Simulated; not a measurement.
# CH4O (methanol) at B2PLYP/def2-TZVP

What is the vertical ionisation energy of CH4O (methanol) at B2PLYP/def2-TZVP? 

Program for the calculation: unnamed code.

55 further runs of the same task are left out: 55 set aside as unsound or not needed.

**The experiment to reproduce.**

From NIST CCCBDB, for the gas: vertical ionisation energy 10.96 eV.

The runs below are set against these values where they give the same quantity.

**1. Starting point**

CH4O: 6 atoms, total charge 0, spin state singlet. SMILES: `CO`. The coordinates come from a PBE0-D4/def2-TZVP relaxation.

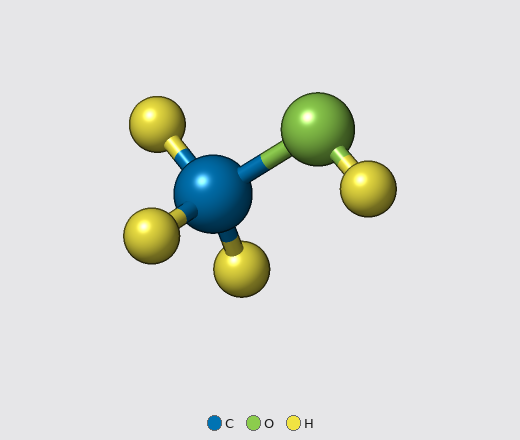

Viewed from a chosen angle; carbon blue, oxygen green, hydrogen yellow.

**2. A single-point energy at B2PLYP/def2-TZVP**

in.yaml

```yaml
basis:
  gaussian:
    orbitals: def2-TZVP
crystal:
  periodic: [false, false, false]
  atoms:
    - {symbol: C, position_ang: [-0.088400, -0.207400, -0.275700]}
    - {symbol: O, position_ang: [-0.165000, 0.316500, 1.030100]}
    - {symbol: H, position_ang: [-0.864700, -0.968400, -0.360900]}
    - {symbol: H, position_ang: [0.878800, -0.683600, -0.479200]}
    - {symbol: H, position_ang: [-0.272700, 0.554400, -1.043400]}
    - {symbol: H, position_ang: [0.512100, 0.988500, 1.129100]}
correlation:
  frozen_orbitals: {C: 1, H: 0, O: 1}
hamiltonian:
  xc: {name: B2PLYP}
output: {orbitals: {seedname: orbitals}}
accuracy: high
```

Launch:

```
dft run in.yaml --threads 1 --pin off --max-ram 3480MiB --events-out events.jsonl --progress --plain --runs-dir runs
```

Log:

```text
Warning: RAYON_NUM_THREADS=1 ignored (pool sized by the plan → 1); use --threads N
Functional definition: B2PLYP
  name "B2PLYP"
  parameter a = 0.53
  parameter c = 0.27
  exchange = (1 - a)*b88_x + a*exact_x
  correlation = (1 - c)*lyp_c + c*(mp2_os + mp2_ss)
1577 factors; integrals over basis functions are off by at most 3.8e-9 eV
mean field evaluation 1: about -3141.1058 eV, gradient 4.0e1 eV
mean field evaluation 2: about -3141.1050 eV, gradient 4.0e1 eV
mean field evaluation 4: about -3144.0337 eV, gradient 3.8e0 eV
mean field evaluation 8: about -3144.0593 eV, gradient 1.8e-2 eV
mean field evaluation 16: about -3144.0593 eV, gradient 4.3e-7 eV
mean field -3144.05933925 eV, -115.5420495974 hartree, gradient 7.3e-8 eV, S^2 0.000000; 0 other end points of the search recorded, 0 dependent functions left out
2 core orbitals not correlated: weight in the atoms' cores, before any rotation towards them, 1.000 or more for the frozen orbitals, at most 0.000 for the correlated occupied ones
reference -3144.05935985 eV, -115.5420503546 hartree; 7, 7 occupied and 77, 77 virtual orbitals, 1577 factors
second order -13.53579157 eV of doubles, -0.00000000 eV of singles
Total energy: -3147.71402358 eV, -115.6763567692 hartree
```

Run time: 3.6 s. Hardware: 1 thread of Arm Neoverse V2, shared host; peak memory 0.18 GiB.

**3. The doublet cation at the same level**

job.yaml

```yaml
crystal:
  periodic: [false, false, false]
  atoms:
    - symbol: C
      position_ang: [-0.088400, -0.207400, -0.275700]
    - symbol: O
      position_ang: [-0.165000, 0.316500, 1.030100]
    - symbol: H
      position_ang: [-0.864700, -0.968400, -0.360900]
    - symbol: H
      position_ang: [0.878800, -0.683600, -0.479200]
    - symbol: H
      position_ang: [-0.272700, 0.554400, -1.043400]
    - symbol: H
      position_ang: [0.512100, 0.988500, 1.129100]
basis:
  gaussian: {orbitals: def2-TZVP}
accuracy: high
correlation: {frozen_orbitals: {C: 1, H: 0, O: 1}}
output: {orbitals: {seedname: orbitals}}
hamiltonian: {xc: {name: B2PLYP}}
magnetization: {spin_polarized: true, initial_magnetization: 1}
total_charge: 1
```

Launch:

```
dft run job.yaml --threads 1 --pin off --max-ram 3480MiB --events-out events.jsonl --progress --plain --runs-dir runs
```

Log, cut to the lines that bear on the results:

```text
Warning: RAYON_NUM_THREADS=1 ignored (pool sized by the plan → 1); use --threads N
[... 2 set-up lines as earlier in the session ...]
[...]
1577 factors; integrals over basis functions are off by at most 3.8e-9 eV
[...]
mean field -3133.54025818 eV, -115.1554804982 hartree, gradient 3.9e-8 eV, S^2 0.757927; 0 other end points of the search recorded, 0 dependent functions left out
2 core orbitals not correlated: weight in the atoms' cores, before any rotation towards them, 1.000 or more for the frozen orbitals, at most 0.000 for the correlated occupied ones
reference -3133.54027734 eV, -115.1554812025 hartree; 7, 6 occupied and 77, 78 virtual orbitals, 1577 factors
second order -12.04601084 eV of doubles, -0.00000000 eV of singles
Total energy: -3136.79270027 eV, -115.2750055405 hartree
```

Run time: 6 s. Hardware: 1 thread of Arm Neoverse V2, shared host; peak memory 0.24 GiB.

**4. Summary of results**

Level: B2PLYP/def2-TZVP, 2 core orbitals frozen.

| quantity | value |
| --- | --- |
| singlet CH4O: total energy | -115.67636 Eh |
| singlet CH4O: HOMO energy (SCF part's orbitals) | -9.55 eV |
| singlet CH4O: LUMO energy (SCF part's orbitals) | 1.97 eV |
| singlet CH4O: HOMO–LUMO gap (SCF part's orbitals) | 11.52 eV |
| doublet cation: total energy | -115.27501 Eh |
| doublet cation: HOMO energy (SCF part's orbitals) (highest over α and β) | -19.67 eV |
| doublet cation: LUMO energy (SCF part's orbitals) (lowest over α and β) | -11.53 eV |
| doublet cation: ⟨S²⟩ | 0.758 |
| vertical ionisation energy (to the doublet cation) | 10.921 eV |

In words: Removing an electron at fixed nuclei costs 10.92 eV (252 kcal/mol). −ε(HOMO) before ionisation, 9.55 eV, is 1.37 eV below this ionisation energy. The measured vertical value is 10.96 eV (NIST CCCBDB): this level is 0.04 eV (0.4 %) too low.
